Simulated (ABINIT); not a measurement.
## SiC (F-43m): making up for missing bands

Can a closure trick stand in for empty bands in GW on SiC (F-43m)?

Method: PBE and many-body steps on it, plane waves, in ABINIT 10.8.3.

**1. The starting structure**

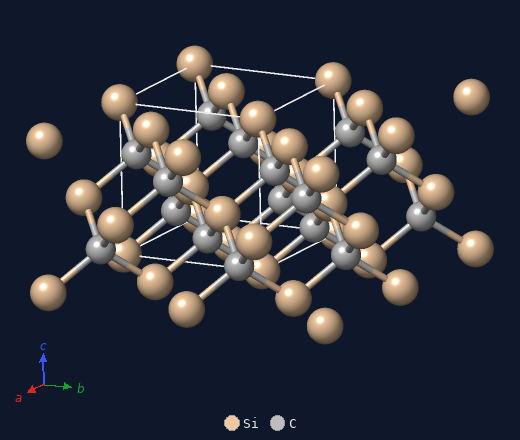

The cell as given, slightly off an axis (silicon light orange, carbon light grey). 2×2×1 cells are drawn. This picture shows the conventional cell, with its axes. Bonds to atoms that aren't drawn are left out. Some periodic images of atoms are drawn too.

The cell and positions come from the Crystallography Open Database and are kept as given unless a step says otherwise.

**2. Empty states on the mesh, 6×6×6 mesh, 98 bands**

This step: ABINIT 10.8.3; DFT, PBE, plane waves, norm-conserving pseudopotentials.

The sums over transitions need many empty states on a uniform mesh; this step solves for them.

File run.abi:

```
acell 3*1.0 Angstrom
rprim 
  -0.000000000000 2.179000000000 2.179000000000
  2.179000000000 -0.000000000000 2.179000000000
  2.179000000000 2.179000000000 -0.000000000000
ntypat 2
znucl 14 6
natom 2
typat 1 2
xred 
  0.000000000000 0.000000000000 0.000000000000
  0.250000000000 0.250000000000 0.250000000000
pp_dirpath "pseudos"
pseudos "Si.upf, C.upf"
ecut 37
ngkpt 6 6 6
nshiftk 1
shiftk 0 0 0
kptopt 1
chksymbreak 0
irdden 1
istwfk *1
nband 98
prtvol 0
optdriver 6
gwr_task "HDIAGO"
paral_kgb 0
occopt 1
indata_prefix "in"
outdata_prefix "out"
tmpdata_prefix "tmp"
```

Started as:

```console
OMP_NUM_THREADS=1 mpirun -n 8 abinit run.abi > log
```

The log of the run:

```text
.Version 10.8.3 of ABINIT. v10.8.2 released Aug 2026.

 Symmetries : space group F-4 3 m (#216); Bravais cF (face-center cubic)
[... echo of the input left out ...]
== DATASET  1 ==================================================================
-   mpi_nproc: 8, omp_nthreads: 1 (-1 if OMP is not activated)

--- !DatasetInfo
iteration_state: {dtset: 1, }
dimensions: {natom: 2, nkpt: 16, mband: 98, nsppol: 1, nspinor: 1, nspden: 1, mpw: 1524, }
cutoff_energies: {ecut:  37.0, pawecutdg:  -1.0, }
[...]
Indirect band gap semiconductor
 Fundamental gap:     1.361 (eV)
   VBM:     6.835 (eV) at k: [ 0.0000E+00,  0.0000E+00,  0.0000E+00]
   CBM:     8.196 (eV) at k: [ 5.0000E-01,  5.0000E-01,  0.0000E+00]
 Direct gap:         4.553 (eV) at k: [ 5.0000E-01,  5.0000E-01,  0.0000E+00]

== END DATASET(S) ==============================================================
================================================================================

 -outvars: echo values of variables after computation  --------
           etotal      0.0000000000E+00
            nband          98
             nkpt          16
          spgroup         216
 [... the other variables as echoed above ...]

 Calculation completed.
```

The job ended after 14 s (8 MPI ranks of Arm Neoverse N1, shared host; peak memory 1.5 GiB; 1.9 min of CPU time).

This step gave:

```yaml
gap: 1.361 eV
k_of_the_valence_top: 0, 0, 0
k_of_the_conduction_bottom: 0.5, 0.5, 0
least_direct_gap: 4.553 eV
k_points_computed: 16
lowest_point_of_the_top_converged_band_above_the_valence_top: 128.6364 eV
```

On this mesh the gap is 1.361 eV.

The density comes from a self-consistent run that is not shown.

**3. Screening, 6×6×6 mesh, 90 bands, screening to 228.6 eV**

The RPA dielectric matrix is built and inverted for each q.

This step: RPA screening on PBE, plane waves, norm-conserving pseudopotentials.

run.abi, as its differences from that of step 2:

```diff
@@ -20,10 +20,11 @@
 chksymbreak 0
-irdden 1
 istwfk *1
-nband 98
-prtvol 0
-optdriver 6
-gwr_task "HDIAGO"
-paral_kgb 0
 occopt 1
+irdwfk 1
+optdriver 3
+nband 90
+ecuteps 8.4
+inclvkb 2
+awtr 1
+symchi 1
 indata_prefix "in"
```

The log of the run:

```text
.Version 10.8.3 of ABINIT. v10.8.2 released Aug 2026.

 Symmetries : space group F-4 3 m (#216); Bravais cF (face-center cubic)
[... echo of the input left out ...]
== DATASET  1 ==================================================================
-   mpi_nproc: 8, omp_nthreads: 1 (-1 if OMP is not activated)

--- !DatasetInfo
iteration_state: {dtset: 1, }
dimensions: {natom: 2, nkpt: 16, mband: 90, nsppol: 1, nspinor: 1, nspden: 1, mpw: 1524, }
cutoff_energies: {ecut:  37.0, pawecutdg:  -1.0, }
electrons: {nelect:   8.00000000E+00, charge:   0.00000000E+00, occopt:   1.00000000E+00, tsmear:   1.00000000E-02, }

 SCREENING: Calculation of the susceptibility and dielectric matrices

 Based on a program developped by R.W. Godby, V. Olevano, G. Onida, and L. Reining.
 Incorporated in ABINIT by V. Olevano, G.-M. Rignanese, and M. Torrent.
.Using double precision arithmetic ; gwpc =  8

[... cell and pseudopotentials left out ...]
--------------------------------------------------------------------------------

 ==== K-mesh for the wavefunctions ====
 Number of points in the irreducible wedge :    16
[... list of points left out ...]
 Together with 24 symmetry operations and time-reversal symmetry
 yields   216 points in the full Brillouin Zone.

 ==== Q-mesh for the screening function ====
 Number of points in the irreducible wedge :    16
[... list of points left out ...]
 Together with 24 symmetry operations and time-reversal symmetry
 yields   216 points in the full Brillouin Zone.

 setmesh: FFT mesh size selected  =    24x   24x   24
          total number of points  =        13824

 vcoul_init : cutoff-mode = AUXILIARY_FUNCTION
 q-points for optical limit:   1
     1)      0.000010    0.000020    0.000030

- screening: taking advantage of time-reversal symmetry
- Maximum band index for partially occupied states nbvw = 4
- Remaining bands to be divided among processors   nbcw = 86
- Number of bands treated by each node ~10

 Number of electrons calculated from density =    8.0000; Expected =    8.0000
 average of density, n =  0.057292
 r_s =    1.6092
 omega_plasma =   23.0888 [eV]

 calculating chi0 at frequencies [eV] :
  1    0.000000E+00    0.000000E+00
  2    0.000000E+00    2.308880E+01

--------------------------------------------------------------------------------
  q-point number  1        q = ( 0.000000, 0.000000, 0.000000) [r.l.u.]
--------------------------------------------------------------------------------
[... chi0 elements left out ...]
 For q-point:  0.000010 0.000020 0.000030
  dielectric constant =   7.0815
  dielectric constant without local fields =   7.7434

  Average fulfillment of the sum rule on Im[epsilon] for q-point    1 :     90.05  [%]
[... wings left out ...]
  q-point number  2        q = ( 0.166667, 0.000000, 0.000000) [r.l.u.]
--------------------------------------------------------------------------------
[... chi0 elements left out ...]
  Average fulfillment of the sum rule on Im[epsilon] for q-point    2 :     95.46  [%]

 [... 14 further q-points ...]
```

Run time: 53 s. Hardware: 8 MPI ranks; peak memory 1.1 GiB; 7 min of CPU time.

Numbers from this step:

```
ε∞ with local fields, on this mesh, along the program's q direction : 7.082
the same without local fields                                       : 7.743
plasma frequency                                                    : 23.09 eV
plane waves in the screening matrix                                 : 169
```

Local fields lower ε∞ by 9 %.

**4. 90 bands**

The self-energy is evaluated for the states that the input lists, and the levels follow from it, in one-shot runs by the linearised quasiparticle equation.

This step: G0W0 on PBE, plane waves, norm-conserving pseudopotentials.

run.abi, as its differences from that of step 3:

```diff
@@ -23,8 +23,17 @@
 irdwfk 1
-optdriver 3
+optdriver 4
 nband 90
+gwcalctyp 0
+ecutsigx 37
+symsigma 1
+nkptgw 2
+kptgw 
+  0.0000000000 0.0000000000 0.0000000000
+  0.5000000000 0.5000000000 0.0000000000
+bdgw 
+  2 8
+  3 6
 ecuteps 8.4
-inclvkb 2
-awtr 1
-symchi 1
+irdscr 1
+ppmodel 1
 indata_prefix "in"
```

The log of the run:

```text
.Version 10.8.3 of ABINIT. v10.8.2 released Aug 2026.

 Symmetries : space group F-4 3 m (#216); Bravais cF (face-center cubic)
[... echo of the input left out ...]
== DATASET  1 ==================================================================
-   mpi_nproc: 8, omp_nthreads: 1 (-1 if OMP is not activated)

--- !DatasetInfo
iteration_state: {dtset: 1, }
dimensions: {natom: 2, nkpt: 16, mband: 90, nsppol: 1, nspinor: 1, nspden: 1, mpw: 1524, }
cutoff_energies: {ecut:  37.0, pawecutdg:  -1.0, }
electrons: {nelect:   8.00000000E+00, charge:   0.00000000E+00, occopt:   1.00000000E+00, tsmear:   1.00000000E-02, }

 SIGMA: Calculation of the GW corrections

 Based on a program developped by R.W. Godby, V. Olevano, G. Onida, and L. Reining.
 Incorporated in ABINIT by V. Olevano, G.-M. Rignanese, and M. Torrent.
.Using double precision arithmetic ; gwpc =  8

[... cell and pseudopotentials left out ...]
--------------------------------------------------------------------------------

 ==== K-mesh for the wavefunctions ====
 Number of points in the irreducible wedge :    16
[... list of points left out ...]
 Together with 24 symmetry operations and time-reversal symmetry
 yields   216 points in the full Brillouin Zone.

 ==== Q-mesh for screening function ====
 Number of points in the irreducible wedge :    16
[... list of points left out ...]
 Together with 24 symmetry operations and time-reversal symmetry
 yields   216 points in the full Brillouin Zone.

 vcoul_init : cutoff-mode = AUXILIARY_FUNCTION
 q-points for optical limit:   1
     1)      0.000010    0.000020    0.000030
 setmesh: FFT mesh size selected  =    32x   32x   32
          total number of points  =        32768

 Number of electrons calculated from density =    8.0000; Expected =    8.0000
 average of density, n =  0.057292
 r_s =    1.6092
 omega_plasma =   23.0888 [eV]

 === KS Band Gaps ===
  >>>> For spin  1
   Minimum direct gap =   4.5530 [eV], located at k-point      :   0.5000  0.5000  0.0000
   Fundamental gap    =   1.3613 [eV], Top of valence bands at :   0.0000  0.0000  0.0000
                                       Bottom of conduction at :   0.5000  0.5000  0.0000
 SIGMA fundamental parameters:
 PLASMON POLE MODEL  1
 number of plane-waves for SigmaX                 1459
 number of plane-waves for SigmaC and W            169
 number of plane-waves for wavefunctions          1459
 number of bands                                    90
 number of independent spin polarizations            1
 number of spinorial components                      1
 number of k-points in IBZ                          16
 number of q-points in IBZ                          16
 number of symmetry operations                      24
 number of k-points in BZ                          216
 number of q-points in BZ                          216
 number of frequencies for dSigma/dE                 9
 frequency step for dSigma/dE [eV]                0.25
 number of omega for Sigma on real axis              0
 max omega for Sigma on real axis  [eV]           0.00
 zcut for avoiding poles [eV]                     0.10

 EPSILON^-1 parameters (SCR file):
 dimension of the eps^-1 matrix on file            169
 dimension of the eps^-1 matrix used               169
 number of plane-waves for wavefunctions          1459
 number of bands                                    90
 number of q-points in IBZ                          16
 number of frequencies                               2
 number of real frequencies                          1
 number of imag frequencies                          1

 matrix elements of self-energy operator (all in [eV])

 Perturbative Calculation

--- !SelfEnergy_ee
iteration_state: {dtset: 1, }
kpoint     : [   0.000,    0.000,    0.000, ]
spin       : 1
KS_gap     :    6.223
QP_gap     :    7.129
Delta_QP_KS:    0.906
data: !SigmaeeData |
     Band     E0 <VxcDFT>   SigX SigC(E0)      Z dSigC/dE  Sig(E)    E-E0       E
        2   6.835 -14.930 -17.579   1.945   0.792  -0.262 -15.488  -0.558   6.277
        3   6.835 -14.930 -17.579   1.945   0.792  -0.262 -15.488  -0.558   6.277
        4   6.835 -14.930 -17.579   1.945   0.792  -0.262 -15.488  -0.558   6.277
        5  13.058 -13.213  -7.543  -5.229   0.790  -0.266 -12.865   0.348  13.406
        6  14.146 -11.327  -5.827  -5.099   0.806  -0.241 -11.003   0.323  14.470
        7  14.146 -11.327  -5.827  -5.099   0.806  -0.241 -11.003   0.323  14.470
        8  14.146 -11.327  -5.827  -5.099   0.806  -0.241 -11.003   0.323  14.470

--- !SelfEnergy_ee
iteration_state: {dtset: 1, }
kpoint     : [   0.500,    0.500,    0.000, ]
spin       : 1
KS_gap     :    4.553
QP_gap     :    5.581
Delta_QP_KS:    1.028
data: !SigmaeeData |
     Band     E0 <VxcDFT>   SigX SigC(E0)      Z dSigC/dE  Sig(E)    E-E0       E
        3   3.643 -13.567 -17.441   2.761   0.783  -0.277 -14.438  -0.871   2.772
        4   3.643 -13.567 -17.441   2.761   0.783  -0.277 -14.438  -0.871   2.772
        5   8.196 -10.505  -6.372  -3.942   0.820  -0.219 -10.348   0.157   8.354
        6  11.168 -10.770  -5.961  -4.408   0.822  -0.216 -10.440   0.329  11.498

== END DATASET(S) ==============================================================
================================================================================

 -outvars: echo values of variables after computation  --------
           etotal      0.0000000000E+00
            nband          90
             nkpt          16
          spgroup         216
 [... the other variables as echoed above ...]

 Calculation completed.
```

Elapsed: 11 s, on 8 MPI ranks; peak memory 1.1 GiB; 87 s of CPU time.

This step gave:

```yaml
g0w0_gap_on_the_points_computed: 2.077 eV
starting_gap_on_the_mesh: 1.361 eV
k_of_the_valence_top: 0, 0, 0
k_of_the_conduction_bottom: 0.5, 0.5, 0
z_at_the_valence_top: 0.792
z_at_the_conduction_bottom: 0.82
least_direct_g0w0_gap_on_the_computed_points: 5.582 eV
```

The gap on the mesh goes from 1.36 eV to 2.08 eV, a correction of +0.72 eV.

**5. Screening, 6×6×6 mesh, 12 bands, screening to 228.6 eV**

This step: RPA screening on PBE, plane waves, norm-conserving pseudopotentials.

run.abi, as its differences from that of step 4:

```diff
@@ -23,17 +23,8 @@
 irdwfk 1
-optdriver 4
-nband 90
-gwcalctyp 0
-ecutsigx 37
-symsigma 1
-nkptgw 2
-kptgw 
-  0.0000000000 0.0000000000 0.0000000000
-  0.5000000000 0.5000000000 0.0000000000
-bdgw 
-  2 8
-  3 6
+optdriver 3
+nband 12
 ecuteps 8.4
-irdscr 1
-ppmodel 1
+inclvkb 2
+awtr 1
+symchi 1
 indata_prefix "in"
```

The log of the run:

```text
.Version 10.8.3 of ABINIT. v10.8.2 released Aug 2026.

 Symmetries : space group F-4 3 m (#216); Bravais cF (face-center cubic)
[... echo of the input left out ...]
== DATASET  1 ==================================================================
-   mpi_nproc: 8, omp_nthreads: 1 (-1 if OMP is not activated)

--- !DatasetInfo
iteration_state: {dtset: 1, }
dimensions: {natom: 2, nkpt: 16, mband: 12, nsppol: 1, nspinor: 1, nspden: 1, mpw: 1524, }
cutoff_energies: {ecut:  37.0, pawecutdg:  -1.0, }
electrons: {nelect:   8.00000000E+00, charge:   0.00000000E+00, occopt:   1.00000000E+00, tsmear:   1.00000000E-02, }

 SCREENING: Calculation of the susceptibility and dielectric matrices

 Based on a program developped by R.W. Godby, V. Olevano, G. Onida, and L. Reining.
 Incorporated in ABINIT by V. Olevano, G.-M. Rignanese, and M. Torrent.
.Using double precision arithmetic ; gwpc =  8

[... cell and pseudopotentials left out ...]
--------------------------------------------------------------------------------

 ==== K-mesh for the wavefunctions ====
 Number of points in the irreducible wedge :    16
[... list of points left out ...]
 Together with 24 symmetry operations and time-reversal symmetry
 yields   216 points in the full Brillouin Zone.

 ==== Q-mesh for the screening function ====
 Number of points in the irreducible wedge :    16
[... list of points left out ...]
 Together with 24 symmetry operations and time-reversal symmetry
 yields   216 points in the full Brillouin Zone.

 setmesh: FFT mesh size selected  =    24x   24x   24
          total number of points  =        13824

 vcoul_init : cutoff-mode = AUXILIARY_FUNCTION
 q-points for optical limit:   1
     1)      0.000010    0.000020    0.000030

- screening: taking advantage of time-reversal symmetry
- Maximum band index for partially occupied states nbvw = 4
- Remaining bands to be divided among processors   nbcw = 8
- Number of bands treated by each node ~1

 Number of electrons calculated from density =    8.0000; Expected =    8.0000
 average of density, n =  0.057292
 r_s =    1.6092
 omega_plasma =   23.0888 [eV]

 calculating chi0 at frequencies [eV] :
  1    0.000000E+00    0.000000E+00
  2    0.000000E+00    2.308880E+01

--------------------------------------------------------------------------------
  q-point number  1        q = ( 0.000000, 0.000000, 0.000000) [r.l.u.]
--------------------------------------------------------------------------------
[... chi0 elements left out ...]
 For q-point:  0.000010 0.000020 0.000030
  dielectric constant =   7.0437
  dielectric constant without local fields =   7.6977

  Average fulfillment of the sum rule on Im[epsilon] for q-point    1 :     20.27  [%]
[... wings left out ...]
  q-point number  2        q = ( 0.166667, 0.000000, 0.000000) [r.l.u.]
--------------------------------------------------------------------------------
[... chi0 elements left out ...]
  Average fulfillment of the sum rule on Im[epsilon] for q-point    2 :     72.85  [%]

 [... 14 further q-points ...]
```

The job ended after 6.5 s (8 MPI ranks; peak memory 0.73 GiB).

This step gave:

```
ε∞ with local fields, on this mesh, along the program's q direction : 7.044
the same without local fields                                       : 7.698
plasma frequency                                                    : 23.09 eV
plane waves in the screening matrix                                 : 169
```

[end of part 1 of 2]

[Paths, hosts, dates, memory and timing lines, banners, echoed tables and standing remarks are left out of the program output.]

[Logs are printed without paths, hosts, clocks, repeated set-up lines and the standing remarks that a program may print on its own settings, such as how far it seeks lower states.]

[Runs of the session that timed out or met a known fault of the program may be left out.]

[Hosts, paths, dates, database ids (printed as entryN), source tags and the programs' standing remarks are cut or masked in the printed files.]

[G0W0 gaps are taken among the corrected bands and points alone; a level outside them can change the order at an edge.]

[Where the unnamed code stands beside ABINIT at settings called matched, ABINIT's density can come from a denser mesh and the files from another edition; pairs whose starting gaps differed by over 0.03 eV were left out, so agreement reads better than it is.]
